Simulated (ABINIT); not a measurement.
NaI: oneshot calculation (part 1 of 3)

The run: oneshot calculation of NaI (2 atoms in the cell). Method and program: Kohn-Sham DFT of a periodic cell, LDA, PseudoDojo NC SR LDA v0.4.1 standard, no spin polarisation (ABINIT 10.8.3).

The structure derives from an entry of the Crystallography Open Database.

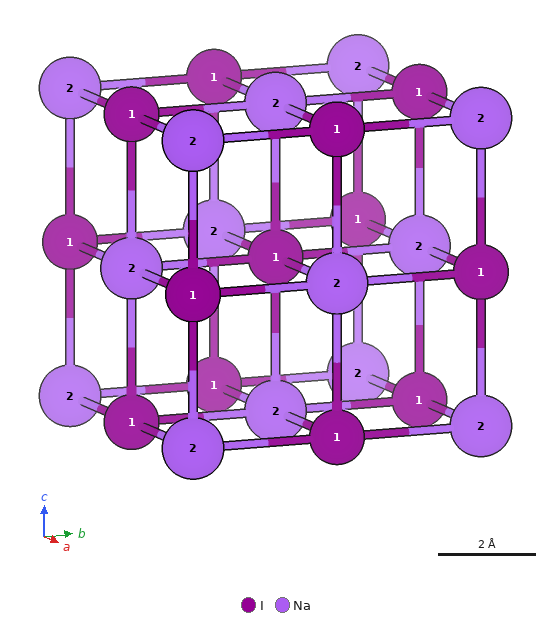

**Figure 1.** The input geometry (ball-and-stick view of the cell 4 times as large as that of the calculation, set on its symmetry axes, seen slightly off an axis; atoms are numbered from 1 in the order of the input).

## The input
```
# Datasets
ndtset 3

# Pseudopotentials
pp_dirpath "./"
pseudos "I.upf, Na.upf"

# Structure
acell 3*1.0 Angstrom
rprim
     0.0000000000     3.2364000000     3.2364000000
     3.2364000000     0.0000000000     3.2364000000
     3.2364000000     3.2364000000     0.0000000000
ntypat 2
znucl 53 11
natom 2
typat 1 2
xred
            1/2            1/2            1/2
            0.0            0.0            0.0

# Plane-wave basis
ecut 40.0

# k points
kptopt 1
ngkpt 4 4 4
nshiftk 1
shiftk 0.0 0.0 0.0
istwfk *1

# Exchange and correlation
ixc 7

# Bands and occupations
occopt 1

# SCF cycle
nstep 80
diemac 6.0

# Output
iomode 3
prteig 0
prtebands 0

# Dataset 1: ground state
nband1 8
tolvrs1 1.0e-12
prtden1 1
prtwf1 0

# Dataset 2: empty bands at fixed density
iscf2 -2
getden2 1
nband2 20
nbdbuf2 4
tolwfr2 1.0e-12
nstep2 120
prtden2 0

# Dataset 3: self-energy
optdriver3 4
getwfk3 2
nband3 16
ecutsigx3 40.0
ecutwfn3 40.0
symsigma3 1
gwcalctyp3 15
ixc_sigma3 41
getden3 1
fftgw3 01
gw_qprange3 -12
```

Machine: 1 thread of Arm Neoverse N1, 24 GiB of memory available, shared host.

Launched with:
```bash
abinit run.abi > log 2>&1
```

## The program's output
```
.Version 10.8.3 of ABINIT
 DATASET    1 : space group Fm -3 m (#225); Bravais cF (face-center cubic)
================================================================================
 Values of the parameters that define the memory need for DATASET  1.
     intxc =       0    ionmov =       0      iscf =       7    lmnmax =       6
     lnmax =       6     mgfft =      50  mpssoang =       3    mqgrid =    3001
     natom =       2  nloc_mem =       1    nspden =       1   nspinor =       1
    nsppol =       1      nsym =      48    n1xccc =    2501    ntypat =       2
    occopt =       1   xclevel =       1
       mpw =        5577          nfft =      125000          nkpt =           8
================================================================================
================================================================================

 DATASET    2 : space group Fm -3 m (#225); Bravais cF (face-center cubic)
================================================================================
 Values of the parameters that define the memory need for DATASET  2.
     intxc =       0    ionmov =       0      iscf =      -2    lmnmax =       6
     lnmax =       6     mgfft =      50  mpssoang =       3    mqgrid =    3001
     natom =       2  nloc_mem =       1    nspden =       1   nspinor =       1
    nsppol =       1      nsym =      48    n1xccc =    2501    ntypat =       2
    occopt =       1   xclevel =       1
       mpw =        5577          nfft =      125000          nkpt =           8
================================================================================
================================================================================

 DATASET    3 : space group Fm -3 m (#225); Bravais cF (face-center cubic)
================================================================================
 Values of the parameters that define the memory need for DATASET  3.
     intxc =       0    ionmov =       0      iscf =       7    lmnmax =       6
     lnmax =       6     mgfft =      50  mpssoang =       3    mqgrid =    3001
     natom =       2  nloc_mem =       1    nspden =       1   nspinor =       1
    nsppol =       1      nsym =      48    n1xccc =    2501    ntypat =       2
    occopt =       1   xclevel =       2
       mpw =        5577          nfft =      125000          nkpt =           8
================================================================================
================================================================================

--------------------------------------------------------------------------------
------------- Echo of variables that govern the present computation ------------
--------------------------------------------------------------------------------
 -outvars: echo values of preprocessed input variables --------
            acell      1.8897261259E+00  1.8897261259E+00  1.8897261259E+00 Bohr
              amu      1.26904470E+02  2.29897680E+01
           diemac      6.00000000E+00
             ecut      4.00000000E+01 Hartree
         ecutsigx1     0.00000000E+00 Hartree
         ecutsigx2     0.00000000E+00 Hartree
         ecutsigx3     4.00000000E+01 Hartree
          ecutwfn1     0.00000000E+00 Hartree
          ecutwfn2     0.00000000E+00 Hartree
          ecutwfn3     4.00000000E+01 Hartree
            fftgw1         21
            fftgw2         21
            fftgw3          1
           getden1          0
           getden2          1
           getden3          1
           getwfk1          0
           getwfk2          0
           getwfk3          2
        gwcalctyp1          0
        gwcalctyp2          0
        gwcalctyp3         15
       gw_qprange1          0
       gw_qprange2          0
       gw_qprange3        -12
             iscf1          7
             iscf2         -2
             iscf3          7
              ixc           7
        ixc_sigma1          1
        ixc_sigma2          1
        ixc_sigma3         41
           jdtset        1    2    3
                       outvar_i_n : Printing only first  50 k-points.
         kptrlatt        4    0    0      0    4    0      0    0    4
          kptrlen      3.45968094E+01
            natom           2
            nband1          8
            nband2         20
            nband3         16
          nbandhf           8
           nbdbuf1          0
           nbdbuf2          4
           nbdbuf3          0
           ndtset           3
            ngfft          50      50      50
             nkpt           8
           nkpthf          64
          npwsigx1          0
          npwsigx2          0
          npwsigx3       5577
            nstep1         80
            nstep2        120
            nstep3         80
             nsym          48
           ntypat           2
        optdriver1          0
        optdriver2          0
        optdriver3          4
           prtden1          1
           prtden2          0
           prtden3          1
        prtebands           0
           prteig           0
            prtwf1          0
            prtwf2          1
            prtwf3          1
            rprim      0.0000000000E+00  3.2364000000E+00  3.2364000000E+00
                       3.2364000000E+00  0.0000000000E+00  3.2364000000E+00
                       3.2364000000E+00  3.2364000000E+00  0.0000000000E+00
          spgroup         225
           tolvrs1     1.00000000E-12
           tolvrs2     0.00000000E+00
           tolvrs3     0.00000000E+00
           tolwfr1     0.00000000E+00
           tolwfr2     1.00000000E-12
           tolwfr3     0.00000000E+00
            typat      1  2
          usefock1          0
          usefock2          0
          usefock3          1
           xangst      3.2364000000E+00  3.2364000000E+00  3.2364000000E+00
                       0.0000000000E+00  0.0000000000E+00  0.0000000000E+00
            xcart      6.1159096339E+00  6.1159096339E+00  6.1159096339E+00
                       0.0000000000E+00  0.0000000000E+00  0.0000000000E+00
             xred      5.0000000000E-01  5.0000000000E-01  5.0000000000E-01
                       0.0000000000E+00  0.0000000000E+00  0.0000000000E+00
            znucl       53.00000   11.00000

================================================================================

 chkinp: Checking input parameters for consistency, jdtset=   1.

 chkinp: Checking input parameters for consistency, jdtset=   2.

 chkinp: Checking input parameters for consistency, jdtset=   3.

================================================================================
== DATASET  1 ==================================================================

--- !DatasetInfo
iteration_state: {dtset: 1, }
dimensions: {natom: 2, nkpt: 8, mband: 8, nsppol: 1, nspinor: 1, nspden: 1, mpw: 5577, }
cutoff_energies: {ecut:  40.0, pawecutdg:  -1.0, }
electrons: {nelect:   1.60000000E+01, charge:   0.00000000E+00, occopt:   1.00000000E+00, tsmear:   1.00000000E-02, }
meta: {optdriver: 0, ionmov: 0, optcell: 0, iscf: 7, paral_kgb: 0, }
...

 Exchange-correlation functional for the present dataset will be:
  LDA: Perdew-Wang 92 LSD fit to Ceperley-Alder data - ixc=7
  J.P.Perdew and Y.Wang, PRB 45, 13244 (1992)

 Real(R)+Recip(G) space primitive vectors, cartesian coordinates (Bohr,Bohr^-1):
 R(1)=  0.0000000  6.1159096  6.1159096  G(1)= -0.0817540  0.0817540  0.0817540
 R(2)=  6.1159096  0.0000000  6.1159096  G(2)=  0.0817540 -0.0817540  0.0817540
 R(3)=  6.1159096  6.1159096  0.0000000  G(3)=  0.0817540  0.0817540 -0.0817540
 Unit cell volume ucvol=  4.5752326E+02 bohr^3
 Angles (23,13,12)=  6.00000000E+01  6.00000000E+01  6.00000000E+01 degrees

 getcut: wavevector=  0.0000  0.0000  0.0000  ngfft=  50  50  50
         ecut(hartree)=     40.000   => boxcut(ratio)=   2.03129

--- Pseudopotential description ------------------------------------------------
- pspini: atom type   1  psp file is ./I.upf
  53.00000   7.00000  180309                  znucl, zion, pspdat
12 -1012 2 -1 1182                            pspcod,pspxc,lmax,lloc,mmax
     nproj     2     2     2

- pspini: atom type   2  psp file is ./Na.upf
  11.00000   9.00000  180309                  znucl, zion, pspdat
12 -1012 1 -1 1968                            pspcod,pspxc,lmax,lloc,mmax
     nproj     2     2     0

   4.24970457E+02                                ecore*ucvol(ha*bohr**3)
--------------------------------------------------------------------------------

================================================================================

--- !BeginCycle
iteration_state: {dtset: 1, }
solver: {iscf: 7, nstep: 80, nline: 4, wfoptalg: 0, }
tolerances: {tolvrs: 1.00E-12, }
...

     iter   Etot(hartree)      deltaE(h)  residm     vres2
 ETOT  1  -58.424894589255    -5.842E+01 5.869E-01 3.904E+01
 ETOT  2  -58.720390203480    -2.955E-01 6.759E-06 3.702E+00
 ETOT  3  -58.721127305398    -7.371E-04 6.257E-06 7.215E-02
 ETOT  4  -58.721148909268    -2.160E-05 1.523E-07 2.286E-02
 ETOT  5  -58.721152236589    -3.327E-06 1.545E-08 1.059E-03
 ETOT  6  -58.721152330560    -9.397E-08 2.415E-10 1.212E-05
 ETOT  7  -58.721152330957    -3.970E-10 1.488E-12 1.200E-07
 ETOT  8  -58.721152330964    -6.573E-12 3.715E-14 4.191E-09
 ETOT  9  -58.721152330967    -3.084E-12 6.396E-16 2.559E-11
 ETOT 10  -58.721152330969    -2.792E-12 1.128E-17 1.679E-13

 At SCF step   10       vres2   =  1.68E-13 < tolvrs=  1.00E-12 =>converged.

 Cartesian components of stress tensor (hartree/bohr^3)
  sigma(1 1)=  5.45202684E-05  sigma(3 2)=  0.00000000E+00
  sigma(2 2)=  5.45202684E-05  sigma(3 1)=  0.00000000E+00
  sigma(3 3)=  5.45202684E-05  sigma(2 1)=  0.00000000E+00

--- !ResultsGS
iteration_state: {dtset: 1, }
comment   : Summary of ground state results
lattice_vectors:
- [  0.0000000,   6.1159096,   6.1159096, ]
- [  6.1159096,   0.0000000,   6.1159096, ]
- [  6.1159096,   6.1159096,   0.0000000, ]
lattice_lengths: [   8.64920,    8.64920,    8.64920, ]
lattice_angles: [ 60.000,  60.000,  60.000, ] # degrees, (23, 13, 12)
lattice_volume:   4.5752326E+02
convergence: {deltae: -2.792E-12, res2:  1.679E-13, residm:  1.128E-17, diffor: null, }
etotal    :  -5.87211523E+01
entropy   :   0.00000000E+00
fermie    :  -1.22167289E-03
cartesian_stress_tensor: # hartree/bohr^3
- [  5.45202684E-05,   0.00000000E+00,   0.00000000E+00, ]
- [  0.00000000E+00,   5.45202684E-05,   0.00000000E+00, ]
- [  0.00000000E+00,   0.00000000E+00,   5.45202684E-05, ]
pressure_GPa:  -1.6040E+00
xred      :
- [  5.0000E-01,   5.0000E-01,   5.0000E-01,  I]
- [  0.0000E+00,   0.0000E+00,   0.0000E+00, Na]
cartesian_forces: # hartree/bohr
- [ -0.00000000E+00,  -0.00000000E+00,  -0.00000000E+00, ]
- [ -0.00000000E+00,  -0.00000000E+00,  -0.00000000E+00, ]
force_length_stats: {min:   0.00000000E+00, max:   0.00000000E+00, mean:   0.00000000E+00, }
...

 Integrated electronic density in atomic spheres:
 ------------------------------------------------
 Atom  Sphere_radius  Integrated_density
    1        2.00000          2.91306801
    2        2.00000          7.92475131
================================================================================

 ----iterations are completed or convergence reached----

 Mean square residual over all n,k,spin=   43.349E-19; max=  11.280E-18
 reduced coordinates (array xred) for    2 atoms
       0.500000000000      0.500000000000      0.500000000000
       0.000000000000      0.000000000000      0.000000000000
 rms dE/dt=  0.0000E+00; max dE/dt=  0.0000E+00; dE/dt below (all hartree)
    1       0.000000000000      0.000000000000      0.000000000000
    2       0.000000000000      0.000000000000      0.000000000000

 cartesian coordinates (angstrom) at end:
    1      3.23640000000000     3.23640000000000     3.23640000000000
    2      0.00000000000000     0.00000000000000     0.00000000000000

 cartesian forces (hartree/bohr) at end:
    1     -0.00000000000000    -0.00000000000000    -0.00000000000000
    2     -0.00000000000000    -0.00000000000000    -0.00000000000000
 frms,max,avg= 0.0000000E+00 0.0000000E+00   0.000E+00  0.000E+00  0.000E+00 h/b

 cartesian forces (eV/Angstrom) at end:
    1     -0.00000000000000    -0.00000000000000    -0.00000000000000
    2     -0.00000000000000    -0.00000000000000    -0.00000000000000
 frms,max,avg= 0.0000000E+00 0.0000000E+00   0.000E+00  0.000E+00  0.000E+00 e/A
 length scales=  1.889726125908  1.889726125908  1.889726125908 bohr
              =  1.000000000000  1.000000000000  1.000000000000 angstroms
 Fermi (or HOMO) energy (hartree) =  -0.00122   Average Vxc (hartree)=  -0.29748
 Eigenvalues (hartree) for nkpt=   8  k points:
 kpt#   1, nband=  8, wtk=  0.01563, kpt=  0.0000  0.0000  0.0000 (reduced coord)
  -1.83605   -0.82537   -0.82537   -0.82537   -0.41019   -0.00122   -0.00122   -0.00122
 prteigrs : prtvol=0 or 1, do not print more k-points.
```

Timing: the ABINIT run behind this (2 atoms in its input) took 1.8 min on one thread of Arm Neoverse N1. The machine was shared with other jobs.
